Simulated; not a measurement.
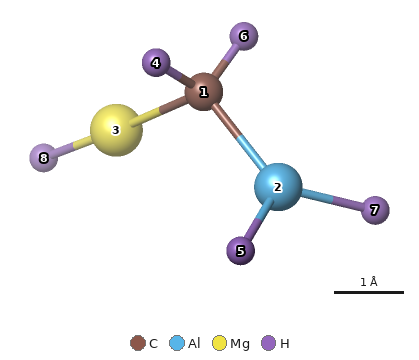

*The input geometry (ball-and-stick view, seen at a tilt; atoms are numbered from 1 in the order of the input). Sticks mark near contacts.*

Bond lengths as drawn: Al–C 1.91 Å, Al–H 1.59 Å, C–H 1.10 Å, C–Mg 2.09 Å and H–Mg 1.70 Å.

## Single-point calculation, with input and output: CH$_{5}$AlMg

CH$_{5}$AlMg, computed with RKS r2SCAN-D4/def2-TZVPP.

The geometry comes from this level: PBE0-D4/def2-TZVP.

Input
```yaml
crystal:
  periodic: [false, false, false]
  atoms:
    - {symbol: C, position_ang: [-0.317882, 0.170531, -0.005242]}
    - {symbol: Al, position_ang: [1.407843, 0.978401, -0.026555]}
    - {symbol: Mg, position_ang: [-0.383584, -1.820308, 0.617344]}
    - {symbol: H, position_ang: [-1.011734, 0.657649, 0.692453]}
    - {symbol: H, position_ang: [1.995496, 1.666774, 1.286055]}
    - {symbol: H, position_ang: [-0.781703, 0.122597, -0.999250]}
    - {symbol: H, position_ang: [2.345698, 0.849951, -1.309544]}
    - {symbol: H, position_ang: [-0.492867, -3.444723, 1.119006]}
basis:
  gaussian: {orbitals: def2-TZVPP}
hamiltonian: {xc: r2scan, dispersion: d4}
```

Launched with:
```bash
dft run in.yaml --threads 2 --pin off --events-out ev --progress --plain --max-ram 4352MiB
```

What the program printed
```
Functional definition: r2SCAN
  name "r2SCAN"
  cite "Furness, Kaplan, Ning, Perdew & Sun, J. Phys. Chem. Lett. 11, 8208 (2020) doi:10.1021/acs.jpclett.0c02405"
  cite "Furness, Kaplan, Ning, Perdew & Sun, J. Phys. Chem. Lett. 11, 9248 (2020) doi:10.1021/acs.jpclett.0c03077"
  parent r2scan
  parameter k0 = 0.174
  parameter k1 = 0.065
  parameter a1 = 4.9479
  exchange = r2scan_x(k0 = k0, k1 = k1, a1 = a1)
  correlation = r2scan_c
1032 factors; their error is unknown
mean field evaluation 1: about -13145.8773 eV, gradient 6.8e1 eV
mean field evaluation 2: about -13119.2720 eV, gradient 9.7e1 eV
mean field evaluation 4: about -13157.2545 eV, gradient 4.5e0 eV
mean field evaluation 8: about -13157.3313 eV, gradient 2.8e-1 eV
mean field evaluation 16: about -13157.3314 eV, gradient 1.5e-5 eV
mean field -13157.33136382 eV, -483.5230092609 hartree, gradient 1.5e-5 eV, S^2 0.000000; 0 other end points of the search recorded, 0 dependent functions left out
reference -13157.33138249 eV, -483.5230099470 hartree; 18, 18 occupied and 157, 157 virtual orbitals, 1032 factors
Total energy: -13157.36303906 eV, -483.5241733043 hartree
```

Key numbers

```tsv
quantity	value
outcome	converged
total energy	−13157.3630 eV
mean-field energy	−13157.3314 eV
dispersion energy	−0.0317 eV
SCF solution under orbital rotations	stable
hardware	2 threads of Arm Neoverse V1, 23 GiB of memory available, shared host
wall time	4.1 s (CPU time 7.7 s)
peak memory	0.21 GiB
```
